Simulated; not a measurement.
# Geometry relaxation of HfSi₃₉ (charge +1) (part 1 of 3)

System: HfSi₃₉ (defect cell, 40 atoms in the cell, total charge +1).
Method: DFT PBE, scalar-relativistic, plane waves, PAW, spin-polarised.

The structure derives from a Materials Project entry. It belongs to a series of runs on one base structure; here: Hf on a Si site (b), charge +1, atoms relaxed at the host's cell. Figures and captions count atoms from 1; the log counts them from 0 in places.

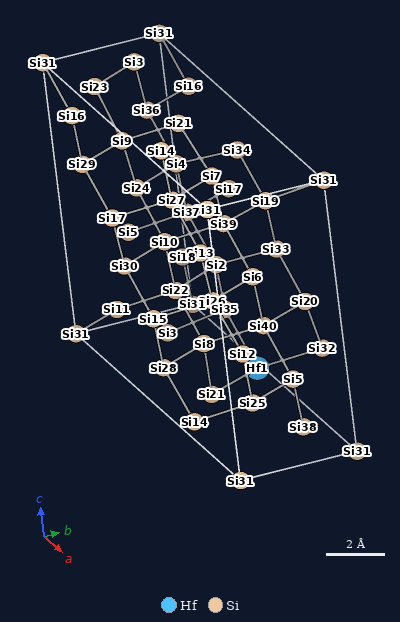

Fig. 1: The structure as given in the input (ball-and-stick view of the cell of the calculation, seen slightly off an axis; atoms are numbered from 1 in the order of the input). An atom can appear more than once, as a periodic image. Near neighbours in the periodic cell (some may lie outside the picture): Hf has 4 Si at 2.60 Å; Si has 4 Si at 2.34 to 2.37 Å; Si has 1 Hf at 2.60 Å and 3 Si at 2.34 to 2.35 Å.

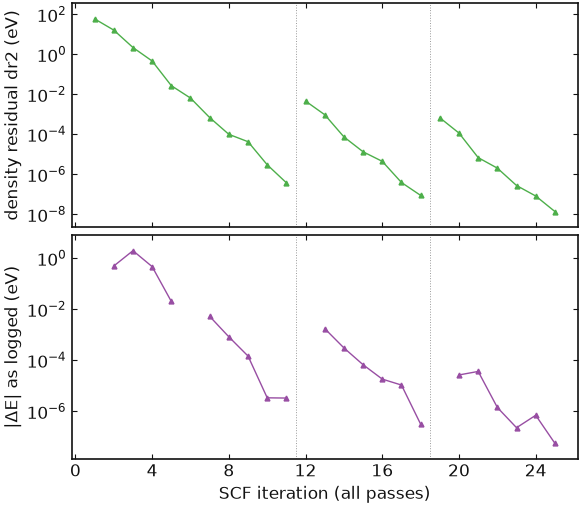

Fig. 2: Convergence of the self-consistent field: density residual dr2 and size of the energy change against the SCF iteration. The dotted lines part the SCF passes of the relaxation: geometry steps, rejected trials and re-solves on a re-selected basis. The passes take 11, 7 and 7 iterations.

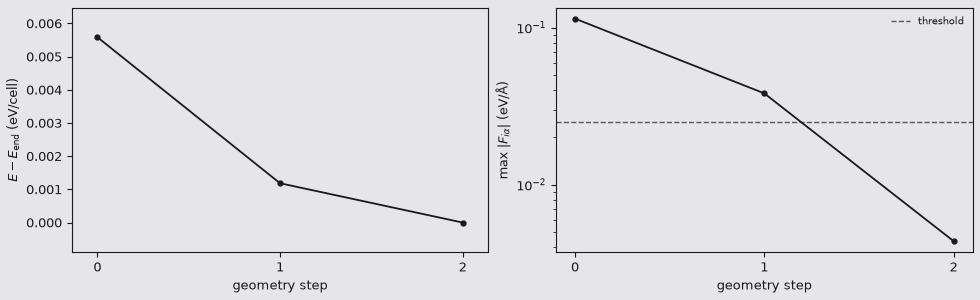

Fig. 3: Progress of the relaxation, step by step (the first geometry is step 0 here and step 1 in the log). The largest moves, 0.014 Å, are those of Si21, Si32, Si34 and Si35. Hf stays in place. The lattice vectors keep their values. Among the contacts that change: Hf1–Si21 2.597 → 2.610 Å. The energy falls by 5.6 meV per cell of the calculation in 2 geometry steps. The largest force component goes from 0.11 to 0.0044 eV/Å. (Atoms are counted from 1 in the order of the input.)

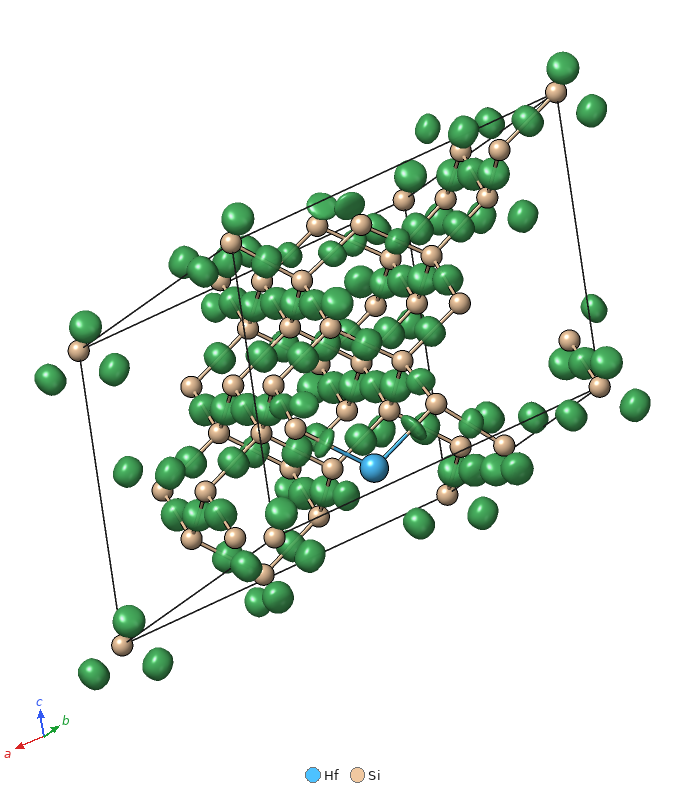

Fig. 4: Isosurface of the electron localisation function at 0.9 (green), seen at an oblique angle. Core shells and regions of very low density are left out. Sticks mark near contacts. The outline is the calculation cell. Along the contacts the grid gives the following. Si–Si (2.34 Å): the ELF peaks at about 0.95 between the atoms (a covalent bond). Hf–Si (2.61 Å): the ELF is about 0.70 at the midpoint. Core electrons are frozen (PAW), so the fields are smoothed inside the atomic spheres.

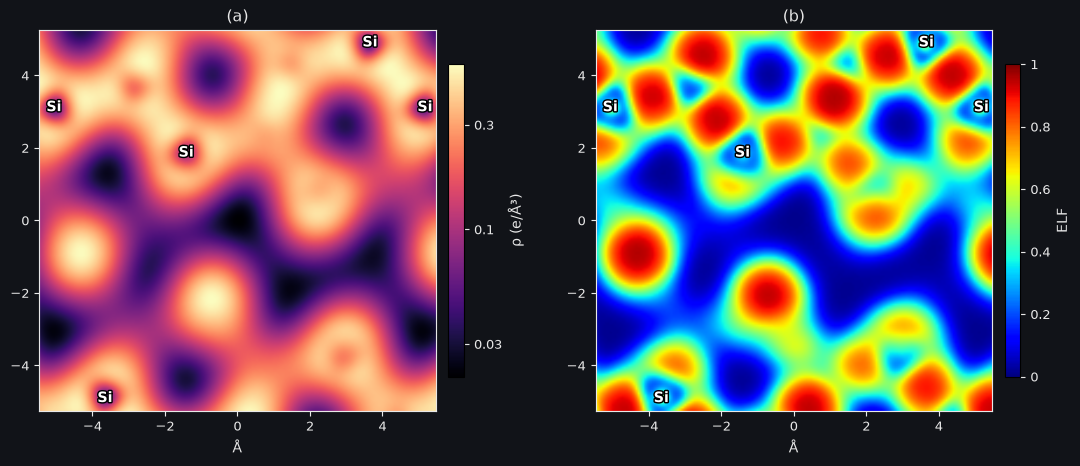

Fig. 5: (a) valence electron density; (b) ELF on the (100) plane of the calculation cell. Away from the nuclei the density in this plane falls to 0.02 e/Å³ at its lowest.

The input and output of the run follow.

## Input
```yaml
crystal:
  lattice:
    - [-8.2051404881, 2.7350468294, -5.4700936587]
    - [8.2051404881, -2.7350468294, -5.4700936587]
    - [-2.7350468294, -8.2051404881, 5.4700936587]
  atoms:
    - { symbol: Hf, position: [0.575, 0.775, 0.1], spin: 0.2 }
    - { symbol: Si, position: [0.4226615657, 0.7226113572, 0.4050956814] }
    - { symbol: Si, position: [0.1171486989, 0.6216621289, 0.9988766904] }
    - { symbol: Si, position: [0.2720870019, 0.6777171041, 0.7004267398] }
    - { symbol: Si, position: [0.9732449559, 0.5741020105, 0.2972173692] }
    - { symbol: Si, position: [0.825, 0.525, 0.6] }
    - { symbol: Si, position: [0.6722828959, 0.4727096357, 0.8943698978] }
    - { symbol: Si, position: [0.5227854385, 0.4182720085, 0.2011233096] }
    - { symbol: Si, position: [0.2175156758, 0.3175658843, 0.7949043186] }
    - { symbol: Si, position: [0.3739724133, 0.3767550441, 0.5008570546] }
    - { symbol: Si, position: [0.075, 0.275, 0.1] }
    - { symbol: Si, position: [0.9317279915, 0.2328513011, 0.40451343] }
    - { symbol: Si, position: [0.7758979895, 0.1731153587, 0.6991429454] }
    - { symbol: Si, position: [0.6273886428, 0.1324843242, 5.02085e-05] }
    - { symbol: Si, position: [0.4783397379, 0.0779129981, 0.3056301022] }
    - { symbol: Si, position: [0.1768846413, 0.9760275867, 0.9027826308] }
    - { symbol: Si, position: [0.325, 0.025, 0.6] }
    - { symbol: Si, position: [0.0324341157, 0.9273384343, 0.1999497915] }
    - { symbol: Si, position: [0.7283378711, 0.8272145615, 0.79548657] }
    - { symbol: Si, position: [0.8772903643, 0.8716602621, 0.4995732602] }
    - { symbol: Si, position: [0.4896878802, 0.4724579378, -0.0100710416], spin: 0.2 }
    - { symbol: Si, position: [0.3488146933, 0.4487362005, 0.2996992313] }
    - { symbol: Si, position: [0.0490369691, 0.349115462, 0.9003007687] }
    - { symbol: Si, position: [0.2038742994, 0.4065640534, 0.6044649736] }
    - { symbol: Si, position: [0.9012637995, 0.3009630309, 0.2000784928] }
    - { symbol: Si, position: [0.7535256305, 0.2511246173, 0.5020709744] }
    - { symbol: Si, position: [0.6015183423, 0.2013958458, 0.7971250013] }
    - { symbol: Si, position: [0.4505906742, 0.1461257006, 0.102689754] }
    - { symbol: Si, position: [0.1486041542, 0.0457291554, 0.7001224965] }
    - { symbol: Si, position: [0.3042708446, 0.104393341, 0.4028749987] }
    - { symbol: Si, position: [1.000884538, 1.0011853067, 0.9999215072] }
    - { symbol: Si, position: [0.8775420622, 0.9674710205, 0.3172299424], spin: 0.2 }
    - { symbol: Si, position: [0.7020990798, 0.8994093258, 0.5955350264] }
    - { symbol: Si, position: [0.5502410781, 0.8603121198, 0.8827700576], spin: 0.2 }
    - { symbol: Si, position: [0.3825289795, 0.7997589219, 0.2100710416], spin: 0.2 }
    - { symbol: Si, position: [0.0988753827, 0.7009463571, 0.8024010133] }
    - { symbol: Si, position: [0.245606659, 0.7484816577, 0.4998775035] }
    - { symbol: Si, position: [0.9434359466, 0.6479009202, 0.097310246] }
    - { symbol: Si, position: [0.6490536429, 0.5514546561, 0.6979290256] }
    - { symbol: Si, position: [0.7985453439, 0.5964743695, 0.3975989867] }
  host:
    lattice:
      - [0.0, 2.7350468294, 2.7350468294]
      - [2.7350468294, 0.0, 2.7350468294]
      - [2.7350468294, 2.7350468294, 0.0]
    atoms:
      - { symbol: Si, position: [0.25, 0.25, 0.25] }
      - { symbol: Si, position: [0.0, 0.0, 0.0] }
total_charge: 1
basis:
  ecutwfc: 420
  xc_grid: 2
kpoints:
  mp_grid: { grid: [3, 3, 3], shift: [0.0, 0.0, 0.0] }
hamiltonian:
  xc: pbe
scf:
  occupations: { method: gaussian, width: 0.01 }
output:
  forces: true
  stress: false
  eigenvalues: true
  populations: true
  charged_corrections:
    defect_position: [0.575, 0.775, 0.1]
    epsilon: [[12.9823, 0.0, 0.0], [0.0, 12.9823, 0.0], [0.0, 0.0, 12.9823]]
  write_density: true
  write_potential: true
  elf: true
  volumetric_format: npy
magnetization:
  spin_polarized: true
relax:
  adjacent_minimum: "off"
  f_tol: 0.025
  max_steps: 45
```

Command:
```bash
dft run input.yaml --threads 4 --pin off --max-ram 8192MiB --backend cpu --events-out ev --progress --plain --runs-dir out
```

## Output
```
Engine: dft, aarch64-unknown-linux-gnu
Pseudopotentials: kind: paw
Pseudopotential: Hf, paw, valence charge 26, recommended cutoff 420 eV (normal), Hf.paw
Pseudopotential: Si, paw, valence charge 4, recommended cutoff 420 eV (normal), Si.paw
Functional definition: PBE
  parameter kappa = 0.804
  parameter beta = 0.06672455060314922
  exchange = pbe_x(kappa = kappa, mu = beta*pi^2/3)
  correlation = pbe_c(beta = beta)
Crystal: 40 atoms, lattice volume = 818.379 Å³
Basis set: ecut = 420 eV, 15995 PW (Γ), exchange–correlation on 144×144×144 points (8 copies of the dense FFT grid, shifted against one another)
Bands: 131, of which v1, the nominal top of the filled ones, is band 91 counted from 1 (90 counted from 0)
Symmetry: 4 space group operations
Space group: I-4 (ITA 82), of the structure as read, at distance tolerance 9.4e-5 Å
Magnetic group: BNS 82.39 (UNI 699), of the structure as read, at distance tolerance 9.4e-5 Å
k-points: 6 of 27 (time reversal used)
Non-local potential: Hf, projectors of the file, l = 0: 3, l = 1: 2, l = 2: 2, l = 3: 3
Non-local potential: Si, projectors of the file, l = 0: 2, l = 1: 2, l = 2: 2
PAW form: soft (Blöchl's): semilocal exchange-correlation on the pseudo side does not see the compensation charge
PAW one-centre angular grid: Hf, 590 points (default); XC on 64 Gauss nodes
PAW one-centre angular grid: Si, 110 points (default); XC on 64 Gauss nodes
Initial density: superposition of atomic densities (chi_scale 0.1, normalization cell, long waves kept (reshape's long-wave potential 0.19 eV rms))
Starting moments: Σ|m| = 1 μB on 5 of 40 sites
Initial wavefunctions: pseudopotential atomic-orbital guess
Functional: x = pbe(κ = 0.804, μ = 0.2195149727645171), c = pbe(β = 0.06672455060314922)
SCF iter   1: F=—  HF=-40519.753921 eV  |F-HF|=—  |Δ(HF+E_count)|=         —  Δρ=2.73e-2 (↑2.67e-2 ↓2.73e-2)  dr2=5.87e1  dr2_m=1.08e-2  M=0.111 μB ∫|m|=0.309 μB  β_m=0.30  ethr=3.10e-3  ⟨swp⟩=6.0  Hψ=6992  notcnv=0  defer=247
Mixer restart at iter 1: flushing history
preconditioner: auto → Resta (q_TF=auto, 2.122 Å⁻¹)  ε∞=5.7  [insulator: Δε(μ)=0.036 eV  Ē_g=7.580 eV  σ=0.010 eV  W_gap=0.75  n_scr=138 (ndim 8)  ℏωp=16.4 eV  f_vac=0.000  D(μ)=6.66/eV (n_scr^D=18)  ε∞_Penn≈5.7]
spin=Collinear: Resta preconditioning applied to the charge; magnetization (m = ρ↑ − ρ↓) channel mixes plain (no charge-response kernel on spin).
SCF iter   2: F=—  HF=-40519.264753 eV  |F-HF|=—  |Δ(HF+E_count)|=   4.89e-1  Δρ=1.81e-2 (↑1.77e-2 ↓1.81e-2)  dr2=1.61e1  dr2_m=6.39e-3  M=0.111 μB ∫|m|=0.228 μB  β_m=0.46  ethr=3.10e-3  ⟨swp⟩=3.6  Hψ=3032  notcnv=0  defer=424
SCF iter   3: F=—  HF=-40521.213774 eV  |F-HF|=—  |Δ(HF+E_count)|=    1.95e0  Δρ=7.63e-3 (↑7.52e-3 ↓7.63e-3)  dr2=2.17e0  dr2_m=1.11e-3  M=0.110 μB ∫|m|=0.156 μB  β_m=0.55  ethr=3.10e-3  ⟨swp⟩=2.9  Hψ=2716  notcnv=0  defer=424
SCF iter   4: F=—  HF=-40521.676922 eV  |F-HF|=—  |Δ(HF+E_count)|=   4.63e-1  Δρ=2.80e-3 (↑2.80e-3 ↓2.74e-3)  dr2=4.58e-1  dr2_m=1.54e-4  M=0.086 μB ∫|m|=0.104 μB  β_m=0.56  ethr=1.20e-3  ⟨swp⟩=2.2  Hψ=2963  notcnv=0  defer=427
SCF iter   5: F=—  HF=-40521.656901 eV  |F-HF|=—  |Δ(HF+E_count)|=   2.00e-2  Δρ=7.87e-4 (↑7.87e-4 ↓7.69e-4)  dr2=2.68e-2  dr2_m=4.04e-5  M=0.054 μB ∫|m|=0.066 μB  β_m=0.72  ethr=2.53e-4  ⟨swp⟩=2.5  Hψ=2717  notcnv=0  defer=427
SCF iter   6: F=—  HF=-40521.683759 eV  |F-HF|=—  |Δ(HF+E_count)|=         —  Δρ=3.32e-4 (↑2.98e-4 ↓3.32e-4)  dr2=6.42e-3  dr2_m=1.78e-5  M=0.025 μB ∫|m|=0.031 μB  β_m=0.72  ethr=1.48e-5  ⟨swp⟩=3.2  Hψ=2776  notcnv=0  defer=427
Mixer restart at iter 6: flushing history
SCF iter   7: F=—  HF=-40521.688967 eV  |F-HF|=—  |Δ(HF+E_count)|=   5.21e-3  Δρ=1.36e-4 (↑1.33e-4 ↓1.36e-4)  dr2=6.80e-4  dr2_m=6.00e-6  M=0.017 μB ∫|m|=0.021 μB  β_m=0.84  ethr=3.54e-6  ⟨swp⟩=2.1  Hψ=2718  notcnv=0  defer=427
SCF iter   8: F=—  HF=-40521.689788 eV  |F-HF|=—  |Δ(HF+E_count)|=   8.21e-4  Δρ=4.97e-5 (↑4.97e-5 ↓4.69e-5)  dr2=9.87e-5  dr2_m=1.38e-6  M=0.009 μB ∫|m|=0.011 μB  β_m=0.92  ethr=3.76e-7  ⟨swp⟩=2.0  Hψ=2650  notcnv=0  defer=427
SCF iter   9: F=—  HF=-40521.689933 eV  |F-HF|=—  |Δ(HF+E_count)|=   1.45e-4  Δρ=3.15e-5 (↑2.81e-5 ↓3.15e-5)  dr2=4.22e-5  dr2_m=4.21e-7  M=0.005 μB ∫|m|=0.006 μB  β_m=0.78  ethr=5.45e-8  ⟨swp⟩=2.0  Hψ=2656  notcnv=0  defer=427
SCF iter  10: F=—  HF=-40521.689930 eV  |F-HF|=—  |Δ(HF+E_count)|=   3.35e-6  Δρ=9.70e-6 (↑8.38e-6 ↓9.70e-6)  dr2=2.96e-6  dr2_m=1.21e-7  M=0.003 μB ∫|m|=0.003 μB  β_m=0.81  ethr=2.33e-8  ⟨swp⟩=2.0  Hψ=2656  notcnv=0  defer=427
SCF iter  11: F=-40521.689933 eV  HF=-40521.689933 eV  |F-HF|=2.30e-7  |Δ(HF+E_count)|=   3.28e-6  Δρ=2.91e-6 (↑1.54e-6 ↓2.91e-6)  dr2=3.72e-7  dr2_m=1.59e-8  M=0.001 μB ∫|m|=0.002 μB  ethr=1.64e-9  ⟨swp⟩=20.0  Hψ=16121  notcnv=0
WARN: the starting moments were not kept: the SCF closed with an absolute magnetisation of 1.5e-3 μB, where they sum to 1 μB in size (5 sites). That is at most 0.1 of that sum. Measured as dr2_m measures the in/out step, that magnetisation stands 2.9e-8 eV from none, at or under the dr2_threshold of 1.6e-5 eV: it is no larger than a step whose dr2_m would equal this threshold. The system may hold no moment; this SCF shows only that its start led to no more than that. To try another start: raise the starting moments (crystal.atoms[].spin, magnetization.per_species, magnetization.initial_magnetization, or on a non-collinear deck that types none of these the spinor_matrix: blocks that start its atoms; where the total moment is fixed, keep their sum and leave initial_magnetization as it is; typed ones take the place of any that the run laid by itself, positive ones on a crystal's lanthanoids without a Hubbard term where scf.initial_density.shell_occupations: [] is typed) or, if the notice of its spin-set hold's release reads "site moments contracting" or "site moments show no strong build", lengthen the hold (scf.mixing.spin_hold: { on: { confirm: 4 } }). Each may lead to a state that holds a moment. A second SCF, from the converged charge density, with the starting moments and any scf.initial_density.shell_occupations laid on it anew, would have followed, and was not run: the deck does not ask for one (magnetization.retry_lost_moments is false, the default). To let it run, set magnetization.retry_lost_moments: true and run the deck again, where that key's refused combinations let it; where memory then withholds it, that run's warning says so.
SCF 1 converged in 11 iterations: F = -40521.689933 eV  dr2 = 3.72e-7
  greatest PAW one-centre occupation: 0.999 electrons in one spin orbital (limit 2), on the Hf atom at site 0 (counted from 0), in its partial waves of l = 0
```

Run time: the PBE relaxation behind this (40 atoms in its input) took 7.2 min (wall time) on 4 threads of Arm Neoverse N1, with a peak memory of 2.8 GiB. The machine was shared, and the program was a development build.
